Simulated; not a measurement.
Run report: CrB, single-point calculation

The run: single-point calculation of CrB (4 atoms in the cell). Method and program: DFT PBE, scalar-relativistic, plane waves, PAW, spin-polarised.

The structure derives from an entry of the Crystallography Open Database. It belongs to a series of runs on one base structure; here: states of the whole zone by energy, transport at constant relaxation time. Figures and captions count atoms from 1; the log counts them from 0 in places.

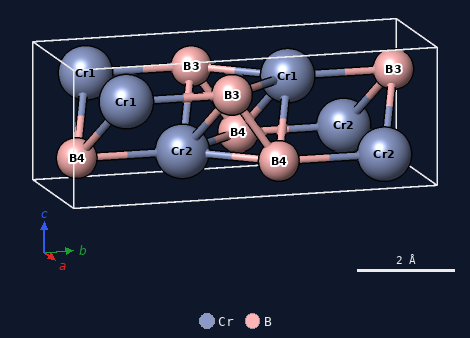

*The structure (ball-and-stick view of the cell 2 times as large as that of the calculation, set on its symmetry axes, seen slightly off an axis; atoms are numbered from 1 in the order of the input). An atom can appear more than once, as a periodic image.*

Near neighbours in the periodic cell (some may lie outside the picture): Cr has 7 B at 2.17 to 2.29 Å; B has 2 B at 1.78 Å and 7 Cr at 2.17 to 2.29 Å.

**The input**
```yaml
crystal:
  lattice:
    - [1.4720400198, -3.9388104865, 0.0]
    - [1.4720400198, 3.9388104865, 0.0]
    - [0.0, 0.0, 2.9305270821]
  atoms:
    - { symbol: Cr, position: [0.8551004593, 0.1448995407, 0.75], spin: 0.05 }
    - { symbol: Cr, position: [0.1448995407, 0.8551004593, 0.25], spin: 0.05 }
    - { symbol: B, position: [0.5644285544, 0.4355714456, 0.75] }
    - { symbol: B, position: [0.4355714456, 0.5644285544, 0.25] }
basis:
  ecutwfc: 420
  ecutrho_ratio: 4
kpoints:
  mp_grid: { grid: [12, 12, 12] }
hamiltonian:
  xc: pbe
scf:
  occupations: { method: gaussian, width: 0.05 }
  lower_state_search: "off"
output:
  forces: true
  stress: true
  eigenvalues: true
  populations: true
  states_by_energy: { minimum_broadening: 0.05 }
magnetization:
  spin_polarized: true
checkpoint:
  read: start.run
  write: ck
  compress: false
  write_wavefunctions: false
  write_every: 100000
```

Run as:
```bash
dft run input.yaml --threads 4 --pin off --max-ram 9216MiB --backend cpu --events-out ev --progress --plain --runs-dir out
```

**Output**
```
Engine: dft, aarch64-unknown-linux-gnu
Pseudopotentials: kind: paw
Pseudopotential: Cr, paw, valence charge 14, recommended cutoff 420 eV (normal), Cr.paw
Pseudopotential: B, paw, valence charge 3, recommended cutoff 420 eV (normal), B.paw
Functional definition: PBE
  parameter kappa = 0.804
  parameter beta = 0.06672455060314922
  exchange = pbe_x(kappa = kappa, mu = beta*pi^2/3)
  correlation = pbe_c(beta = beta)
Crystal: 4 atoms, lattice volume = 33.983 Å³
Basis set: ecut = 420 eV, 641 PW (Γ), exchange–correlation on 60×60×40 points (8 copies of the dense FFT grid, shifted against one another)
Bands: 22, of which v1, the nominal top of the filled ones, is band 17 counted from 1 (16 counted from 0)
Symmetry: 8 space group operations
Space group: Cmcm (ITA 63), of the structure as read, at distance tolerance 3.2e-5 Å
Magnetic group: BNS 63.457 (UNI 555), of the structure as read, at distance tolerance 3.2e-5 Å
k-points: 301 of 1728
Non-local potential: Cr, projectors of the file, l = 0: 3, l = 1: 2, l = 2: 3, l = 3: 1
Non-local potential: B, projectors of the file, l = 0: 2, l = 1: 2, l = 2: 1
PAW form: soft (Blöchl's): semilocal exchange-correlation on the pseudo side does not see the compensation charge
PAW one-centre angular grid: Cr, 590 points (default); XC on 64 Gauss nodes
PAW one-centre angular grid: B, 110 points (default); XC on 64 Gauss nodes
Initial density: read from a saved state, or passed on in memory by an earlier SCF of this step, an earlier step, the calling program or the single point that the run made first
Starting moments: Σ|m| = 0.1 μB on 2 of 4 sites; this step starts from the density that it was given
Initial wavefunctions: pseudopotential atomic-orbital guess
Functional: x = pbe(κ = 0.804, μ = 0.2195149727645171), c = pbe(β = 0.06672455060314922)
iter 1 solved again at ethr=1.85e-8 eV; its pass at ethr=3.10e-3 eV (dr2=6.29e-6 eV) is discarded
SCF iter   1: F=—  HF=-7069.424084 eV  |F-HF|=—  |Δ(HF+E_count)|=         —  Δρ=1.63e-7 (↑1.63e-7 ↓1.47e-7)  dr2=3.05e-11  dr2_m=3.34e-14  M=-0.000 μB ∫|m|=0.000 μB  β_m=0.30  ethr=1.85e-8  ⟨swp⟩=3.0  Hψ=85232  notcnv=0
eigensolver tolerance schedule: the retry pair's looser diagonalisation over-reported the residual by 206564.31 of it (diagonalisation noise at an unbounded share of the residual, at the tolerance the schedule requests for it); recorded, not acted on — ethr = c·dr2/N_el stays at c = 1.0e-1
preconditioner: auto → Kerker (q_TF=auto, 2.729 Å⁻¹)  [metal: Δε(μ)=0.010 eV  Ē_g=5.858 eV  σ=0.050 eV  W_gap=0.11  n_scr=12 (ndim 8)  ℏωp=27.0 eV  f_vac=0.000  D(μ)=3.24/eV (n_scr^D=38)]
spin=Collinear: Kerker preconditioning applied to the charge; magnetization (m = ρ↑ − ρ↓) channel mixes plain (no charge-response kernel on spin).
SCF iter   2: F=-7069.424084 eV  HF=-7069.424084 eV  |F-HF|=1.82e-12  |Δ(HF+E_count)|=   2.89e-9  Δρ=6.75e-8 (↑5.24e-8 ↓6.75e-8)  dr2=3.55e-12  dr2_m=3.08e-14  M=-0.000 μB ∫|m|=0.000 μB  ethr=1.00e-12  ⟨swp⟩=4.0  Hψ=39347  notcnv=0
WARN: the starting moments were not kept: the SCF closed with an absolute magnetisation of 1.0e-6 μB, where they sum to 0.1 μB in size (2 sites). That is at most 0.1 of that sum. Measured as dr2_m measures the in/out step, that magnetisation stands 5.2e-13 eV from none, at or under the dr2_threshold of 1.0e-7 eV: it is no larger than a step whose dr2_m would equal this threshold. The system may hold no moment; this SCF shows only that its start led to no more than that. This SCF took its magnetisation from a saved state (the deck's checkpoint.read, a session's seed or a resume), or from the single point or search that the run made first, and not from the starting moments. Where the run's atoms have moved since that state, how it is taken is a key of its own (checkpoint.density_extrapolation: follow_atoms, where typed, takes the whole of its magnetisation to them with its atoms, but for some exceptions; the density_extrapolation keyword of a session's seed is the same key). To be rid of a resumed run's state, run its deck in a fresh run directory. To be rid of the state of a single point that the run made first, give starting moments in the input or, where a deck that gives them still makes one, type scf.lower_state_search: off. To try another start, run it without that state.
SCF 1 converged in 2 iterations: F = -7069.424084 eV  dr2 = 3.55e-12
  greatest PAW one-centre occupation: 1.000 electrons in one spin orbital (limit 2), on the Cr atom at site 1 (counted from 0), in its partial waves of l = 0
NSCF: frozen V_eff on 8 k-points
SCF converged after 2 iterations
Magnetization: -0.0000 μB (17.0000 up, 17.0000 down)
Absolute magnetization: 0.0000 μB (∫|ρ↑−ρ↓|, with the PAW one-centre terms)
Spin contamination: 0.0000 ħ² per cell (⟨S²⟩ above its minimum at these occupations)
Per-site moments (μB) at R_I (Å): [(-4.3621200758221295e-7, 0.8957761654269886), (-4.362120075288781e-7, 0.8957761654269886), (2.1455777751762022e-8, 0.7352920746458423), (2.1455777771112562e-8, 0.7352920746458423)]
Free energy (F): -7069.424084 eV
Harris-Foulkes:  -7069.424084 eV  (|F-HF|=1.82e-12)
Internal energy: -7069.420034 eV  (E = F + TS)
E sigma→0 (E₀):  -7069.422059 eV
Entropy (-TS):   -0.004050 eV (-1.013 meV/atom)
Fermi energy:    17.874478 eV
--- Per-component energies (eV) ---
  E_band       = -279.314178
  E_kinetic    = 788.288059
  E_local      = -2660.656642  (includes V_loc(G=0)·N_el)
  E_nonlocal   = 178.172056
  E_hartree    = 1167.411434
  E_xc         = -347.053927
  E_vxc        = -437.319891  (∫ρ·V_xc dr)
  E_paw        = -2546.267090  (= ΣΔE_a)
  E_vpaw       = -482.621486  (= ΣTr[D̂ρ^β])
  E_aug_tail   = 0.000740  (compensation charges beyond the density's cutoff)
  E_ewald      = -3649.314665
  E_smearing   = -0.004050  (= −TS)
  E_closure    = 0.000000  (closes the sum)
  Σ components = -7069.424084   (vs F -7069.424084, Δ=0.00e0)
--- Forces (eV/Å), atoms counted from 1 ---
  atom   1  Cr     0.00000000    -0.00300100     0.00000000
  atom   2  Cr     0.00000000     0.00300100     0.00000000
  atom   3  B      0.00000000     0.00048812     0.00000000
  atom   4  B      0.00000000    -0.00048812     0.00000000
  max |Σ_I F_I| component: 9.22e-19 eV/Å
--- Stress (GPa, compression-positive) ---
       -5.047255       0.000000       0.000000
        0.000000      -4.997836       0.000000
        0.000000       0.000000      -5.063589
  P = ⅓ Tr σ = -5.0362 GPa (-50.362 kbar)
--- Band table (eV; the first three rows and the last of 602) ---
  k-point 0 ↑: bands = ["-54.1435", "-54.0359", "-25.6586", "-25.4929", "-25.4874", "-25.3737", "-25.2835", "-25.2601", "4.6316", "10.7789", "13.9169", "14.3007", "14.5774", "14.6402", "16.1031", "17.1043", "17.6026", "17.7278", "18.2210", "18.4991", "18.9871", "21.6978"]
  k-point 1 ↑: bands = ["-54.1409", "-54.0370", "-25.6515", "-25.4991", "-25.4845", "-25.3746", "-25.2958", "-25.2652", "4.7362", "10.8666", "13.6762", "13.9805", "14.5264", "15.0148", "16.0187", "16.9032", "17.6935", "17.7433", "18.2444", "18.4928", "19.0431", "21.6832"]
  k-point 2 ↑: bands = ["-54.1334", "-54.0402", "-25.6311", "-25.5155", "-25.4762", "-25.3777", "-25.3298", "-25.2808", "5.0456", "11.1003", "12.7220", "14.1574", "14.4067", "15.3019", "15.7750", "16.4073", "17.8326", "17.9281", "18.3156", "18.4890", "19.1930", "21.5921"]
  k-point 300 ↓: bands = ["-54.0780", "-54.0780", "-25.6862", "-25.6862", "-25.4167", "-25.4167", "-25.2835", "-25.2835", "8.3868", "8.3868", "12.7114", "12.7114", "15.3695", "15.3695", "15.8998", "15.8998", "17.2274", "17.2274", "18.2436", "18.2436", "19.2035", "19.2035"]
--- Löwdin populations: 4 sites ---
  site symbol       q [e]    m [muB]
     0     Cr     13.4637    -0.0000
     1     Cr     13.4637    -0.0000
     2      B      3.4802     0.0000
     3      B      3.4802     0.0000
  spilling = 0.003299 (of n_electrons = 34.000000)
```

**File populations.tsv**
```
# site	symbol	l	j	q_up	q_dn
# orbitals = lowdin
# n_electrons = 34.000000
# spilling = 0.003299
0	Cr	0_3S	-	0.989323	0.989323
0	Cr	0_4S	-	0.172753	0.172753
0	Cr	1_3P	-	2.992609	2.992609
0	Cr	2_3D	-	2.577171	2.577171
1	Cr	0_3S	-	0.989323	0.989323
1	Cr	0_4S	-	0.172753	0.172753
1	Cr	1_3P	-	2.992609	2.992609
1	Cr	2_3D	-	2.577171	2.577171
2	B	0_2S	-	0.410639	0.410639
2	B	1_2P	-	1.329464	1.329464
3	B	0_2S	-	0.410639	0.410639
3	B	1_2P	-	1.329464	1.329464
```

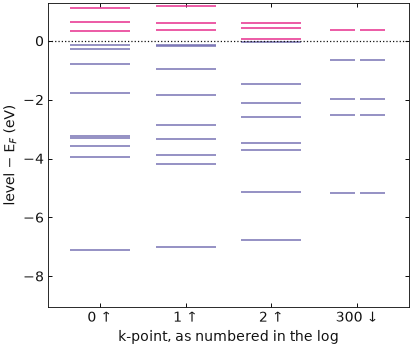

*Kohn–Sham levels near the Fermi level (dotted) at the few k-points that the log prints; levels within 0.02 eV of each other stand side by side.*

The system is metallic on the full mesh.

**Key numbers**

| quantity | value |
| --- | --- |
| outcome | converged |
| space group (tolerance 0.01 Å) | Cmcm (63) |
| electrons treated | 34 |
| free energy | −7069.4241 eV |
| Fermi energy | 17.874 eV |
| gap on the k-point mesh | none (metallic) |
| net moment of the cell | 0.00 μB |
| integrated absolute moment | 0.00 μB |
| pressure | −5.04 GPa |
| largest force (length of the vector) | 0.003 eV/Å |
| hardware | 4 threads of Arm Neoverse V1, 24 GiB of memory available, shared host |
| wall time | 4.3 min (CPU time 16 min) |
| peak memory | 1.2 GiB |

The program warns: some starting moments were not kept; the state was not tested for a lower one. The cell is under a tension of 5.0 GPa at this level, so it is not at its equilibrium volume.
